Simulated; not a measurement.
**Single-point calculation of HfO$_{2}$**

System: HfO$_{2}$ (6 atoms in the cell).
Method: DFT, PBE, plane waves, PAW, no spin polarisation.

The structure derives from a Materials Project entry. Figures and captions count atoms from 1; the log counts them from 0 in places.

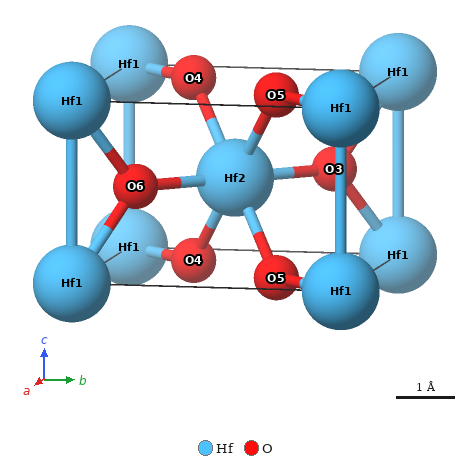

Fig. 1: The structure as given in the input (ball-and-stick view of the cell of the calculation, seen slightly off an axis; atoms are numbered from 1 in the order of the input).

### Input
```yaml
crystal:
  lattice:
    - [4.7627666225, 0.0, 0.0]
    - [0.0, 4.7627666225, 0.0]
    - [0.0, 0.0, 3.1955728602]
  atoms:
    - { symbol: Hf, position: [0.0, 0.0, 0.0] }
    - { symbol: Hf, position: [0.5, 0.5, 0.5] }
    - { symbol: O, position: [0.1954476878, 0.8045523122, 0.5] }
    - { symbol: O, position: [0.3045523122, 0.3045523122, 0.0] }
    - { symbol: O, position: [0.6954476878, 0.6954476878, 0.0] }
    - { symbol: O, position: [0.8045523122, 0.1954476878, 0.5] }
basis:
  ecutwfc: 420
kpoints:
  mp_grid: { grid: [4, 4, 5] }
hamiltonian:
  xc: pbe
scf:
  occupations: { method: tetrahedron_uncorrected }
output:
  forces: true
  eigenvalues: true
  stress: true
```

Run on 1 thread of Intel Xeon @ 2.90GHz (Ice Lake), 176 GiB of memory available, shared host.

Launched with:
```bash
dft run input.yaml --threads 1 --pin off --max-ram 2560MiB --backend cpu --events-out ev --progress --plain --runs-dir out
```

### Log
```
band count auto-derived: 47 (N_el = 76.0; filled up to band 38; 46 by the electrons, moments and atoms)
Engine: dft, x86_64-unknown-linux-gnu
Pseudopotentials: kind: paw
Pseudopotential: Hf, paw, valence charge 26, recommended cutoff 420 eV (normal), Hf.paw
Pseudopotential: O, paw, valence charge 6, recommended cutoff 420 eV (normal), O.paw
Functional definition: PBE
  parameter kappa = 0.804
  parameter beta = 0.06672455060314922
  exchange = pbe_x(kappa = kappa, mu = beta*pi^2/3)
  correlation = pbe_c(beta = beta)
Crystal: 6 atoms, lattice volume = 72.488 Å³
Basis set: ecut = 420 eV, 1427 PW (Γ), exchange–correlation on 64×64×48 points (8 copies of the dense FFT grid, shifted against one another)
Bands: 47, of which v1, the nominal top of the filled ones, is band 38 counted from 1 (37 counted from 0)
Symmetry: 16 space group operations
Space group: P42/mnm (ITA 136), of the structure as read, at distance tolerance 4.2e-5 Å
k-points: 18 of 80
Non-local potential: Hf, projectors of the file, l = 0: 3, l = 1: 2, l = 2: 2, l = 3: 3
Non-local potential: O, projectors of the file, l = 0: 2, l = 1: 2, l = 2: 1
PAW form: soft (Blöchl's): semilocal exchange-correlation on the pseudo side does not see the compensation charge
PAW one-centre angular grid: Hf, 590 points (default); XC on 64 Gauss nodes
PAW one-centre angular grid: O, 110 points (default); XC on 64 Gauss nodes
Initial density: superposition of atomic densities (neutral atoms: chi_scale 0, normalization atom), corrected by the library's trained network
Initial wavefunctions: pseudopotential atomic-orbital guess
Functional: x = pbe(κ = 0.804, μ = 0.2195149727645171), c = pbe(β = 0.06672455060314922)
SCF iter   1: F=—  HF=-33723.006671 eV  |F-HF|=—  |Δ(HF+E_count)|=         —  Δρ=2.85e-3  dr2=4.73e-3  ethr=1.77e-3  ⟨swp⟩=6.0  Hψ=2693  notcnv=0
preconditioner: auto → Resta (q_TF=auto, 2.750 Å⁻¹)  ε∞=5.0  [insulator: Δε(μ)=4.135 eV  Ē_g=18.533 eV  n_scr=30 (ndim 8)  ℏωp=37.0 eV  f_vac=0.083  ε∞_Penn≈5.0]
SCF iter   2: F=—  HF=-33723.006926 eV  |F-HF|=—  |Δ(HF+E_count)|=   2.55e-4  Δρ=1.48e-3  dr2=1.17e-3  ethr=6.22e-6  ⟨swp⟩=2.4  Hψ=1662  notcnv=0  defer=43
SCF iter   3: F=—  HF=-33723.007025 eV  |F-HF|=—  |Δ(HF+E_count)|=   9.80e-5  Δρ=5.92e-4  dr2=2.62e-4  ethr=1.54e-6  ⟨swp⟩=2.0  Hψ=1138  notcnv=0  defer=43
SCF iter   4: F=—  HF=-33723.007031 eV  |F-HF|=—  |Δ(HF+E_count)|=   6.68e-6  Δρ=1.44e-4  dr2=1.09e-5  ethr=3.45e-7  ⟨swp⟩=2.1  Hψ=1481  notcnv=0  defer=43
SCF iter   5: F=—  HF=-33723.007013 eV  |F-HF|=—  |Δ(HF+E_count)|=   1.83e-5  Δρ=6.87e-5  dr2=2.45e-6  ethr=1.44e-8  ⟨swp⟩=2.1  Hψ=1608  notcnv=0  defer=43
SCF iter   6: F=—  HF=-33723.007013 eV  |F-HF|=—  |Δ(HF+E_count)|=   1.78e-8  Δρ=2.12e-5  dr2=2.29e-7  ethr=3.23e-9  ⟨swp⟩=2.4  Hψ=1583  notcnv=0  defer=43
SCF iter   7: F=-33723.007013 eV  HF=-33723.007013 eV  |F-HF|=1.09e-8  |Δ(HF+E_count)|=   2.07e-7  Δρ=5.59e-6  dr2=1.46e-8  ethr=1.32e-10  ⟨swp⟩=6.3  Hψ=3272  notcnv=0
SCF 1 converged in 7 iterations: F = -33723.007013 eV  dr2 = 1.46e-8
  greatest PAW one-centre occupation: 0.999 electrons in one spin orbital (limit 2), on the Hf atom at site 1 (counted from 0), in its partial waves of l = 0
SCF converged after 7 iterations
Free energy (F): -33723.007013 eV
Harris-Foulkes:  -33723.007013 eV  (|F-HF|=1.09e-8)
Internal energy: -33723.007013 eV  (E = F + TS)
E sigma→0 (E₀):  -33723.007013 eV
Fermi energy:    13.093177 eV
--- Per-component energies (eV) ---
  E_band       = -65.185044
  E_kinetic    = 1550.331388
  E_local      = -12792.215778  (includes V_loc(G=0)·N_el)
  E_nonlocal   = -2292.083808
  E_hartree    = 5839.234081
  E_xc         = -896.873524
  E_vxc        = -911.114457  (∫ρ·V_xc dr)
  E_paw        = -14489.780938  (= ΣΔE_a)
  E_vpaw       = 2701.418742  (= ΣTr[D̂ρ^β])
  E_aug_tail   = 0.010073  (compensation charges beyond the density's cutoff)
  E_ewald      = -10641.628508
  E_smearing   = -0.000000  (= −TS)
  E_closure    = -0.000000  (closes the sum)
  Σ components = -33723.007013   (vs F -33723.007013, Δ=0.00e0)
--- Forces (eV/Å), atoms counted from 1 ---
  atom   1  Hf     0.00000000    -0.00000000     0.00000000
  atom   2  Hf     0.00000000     0.00000000     0.00000000
  atom   3  O      0.00362920    -0.00362920     0.00000000
  atom   4  O     -0.00362920    -0.00362920     0.00000000
  atom   5  O      0.00362920     0.00362920     0.00000000
  atom   6  O     -0.00362920     0.00362920     0.00000000
  max |Σ_I F_I| component: 2.60e-18 eV/Å
--- Stress (GPa, compression-positive) ---
       14.457387       0.000000       0.000000
        0.000000      14.457387       0.000000
        0.000000       0.000000      14.560355
  P = ⅓ Tr σ = 14.4917 GPa (144.917 kbar)
--- Band table (eV; the first three rows and the last of 18) ---
  k-point 0: bands = ["-47.0688", "-47.0568", "-16.1289", "-16.1289", "-15.7925", "-15.7925", "-15.6692", "-15.5968", "-4.6829", "-3.8758", "-2.6483", "-2.6483", "3.0678", "3.0678", "3.0761", "3.1159", "3.1190", "3.1190", "3.1265", "3.1265", "3.1498", "3.1578", "3.1772", "3.1806", "3.2744", "3.2744", "7.4960", "7.9499", "8.5931", "9.4629", "9.4629", "11.3115", "11.3115", "11.5073", "12.4575", "12.7367", "12.7367", "13.0932", "17.2042", "17.3456", "18.5133", "18.8716", "18.8716", "19.7403", "21.2944", "21.8912", "23.7274"]
  k-point 1: bands = ["-47.0598", "-47.0501", "-16.0591", "-16.0591", "-15.9063", "-15.8534", "-15.7896", "-15.7896", "-4.2181", "-3.5481", "-2.9170", "-2.9170", "3.0808", "3.0808", "3.0918", "3.1140", "3.1228", "3.1228", "3.1301", "3.1301", "3.1425", "3.1471", "3.1559", "3.1751", "3.2376", "3.2376", "8.1433", "8.4228", "9.0129", "9.4926", "9.4926", "10.5099", "11.2828", "11.6735", "11.6735", "12.2787", "12.2787", "12.7785", "17.8983", "18.2978", "18.3765", "18.8588", "18.8588", "20.6550", "20.7466", "22.5791", "23.8341"]
  k-point 2: bands = ["-47.0441", "-47.0404", "-16.2593", "-16.2419", "-15.9187", "-15.9187", "-15.8097", "-15.8097", "-3.3945", "-3.3375", "-3.3375", "-3.1261", "3.1068", "3.1114", "3.1114", "3.1189", "3.1241", "3.1241", "3.1305", "3.1312", "3.1370", "3.1370", "3.1471", "3.1818", "3.1818", "3.1860", "9.0196", "9.2389", "9.4231", "9.7782", "9.7782", "10.0360", "10.1633", "11.3231", "11.3231", "11.6643", "12.1267", "12.1267", "18.4966", "18.9165", "19.3039", "19.3039", "19.4442", "19.5331", "22.5789", "23.5066", "23.6902"]
  k-point 17: bands = ["-47.0422", "-47.0422", "-16.2487", "-16.2487", "-15.9302", "-15.9302", "-15.8080", "-15.8080", "-3.4002", "-3.4002", "-3.1744", "-3.1744", "3.1105", "3.1105", "3.1130", "3.1130", "3.1272", "3.1272", "3.1337", "3.1337", "3.1351", "3.1351", "3.1719", "3.1719", "3.1775", "3.1775", "8.9654", "8.9654", "8.9732", "8.9732", "10.0002", "10.0002", "11.2648", "11.2648", "11.9052", "11.9052", "12.5495", "12.5495", "18.5743", "18.5743", "19.1227", "19.1227", "19.4663", "19.4663", "22.6056", "22.6056", "23.9057"]
```

### Summary

| quantity | value |
| --- | --- |
| outcome | converged |
| space group (tolerance 0.01 Å) | P4₂/mnm (136) |
| electrons treated | 76 |
| free energy | −33723.0070 eV |
| Fermi energy | 13.093 eV |
| gap on the k-point mesh | 4.11 eV |
| pressure | 14.49 GPa |
| largest force (length of the vector) | 0.005 eV/Å |
| wall time | 2.9 s |
| peak memory | 0.4 GiB |

Settings chosen away from the usual ones: scf.occupations.width removed; scf.occupations.method set to tetrahedron_uncorrected (from gaussian); kpoints.mp_grid.grid set to [4, 4, 5] (from [6, 6, 8]). These settings are looser than, or depart from, a standard set-up, so the numbers are not reference values for this system. Spin–orbit coupling is left out, which matters for Hf.
